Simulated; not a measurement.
# Mo₂N: crystal structure

Mo₂N (space group I4₁/amd, No. 141), a = 4.213 Å and c = 7.956 Å. The picture shows the structure after relaxing cell and atoms with PBEsol.

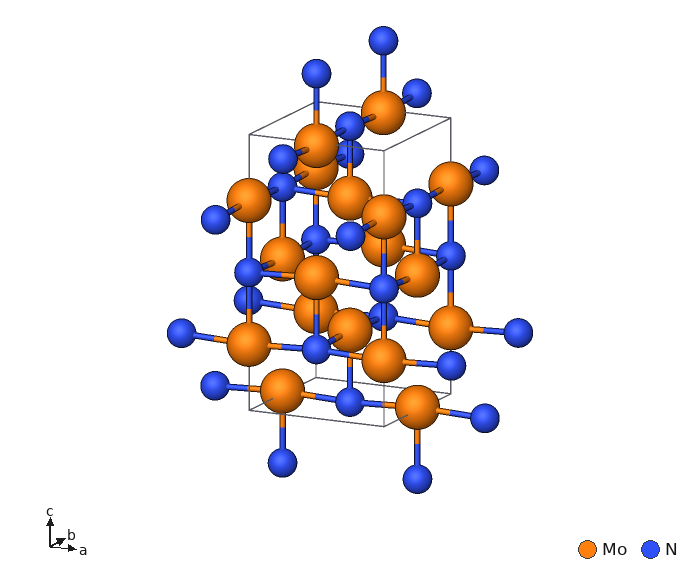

Atoms beyond the cell are drawn where they complete the neighbours of those inside.

Around each Mo lie three N, 2.07–2.11 Å away. Each N is bound to six Mo. The bonds link all atoms into one three-dimensional net.

With 4 formula units in a cell of 141.2 Å³ the density is 9.68 g/cm³. The run says nothing on whether this crystal structure is the stable one.

Run time: 53 s on 4 threads of Arm Neoverse V2, shared host (cell relaxation, PBEsol, Mo2N, 6 atoms, k-mesh 13×13×13, cutoff 420 eV).
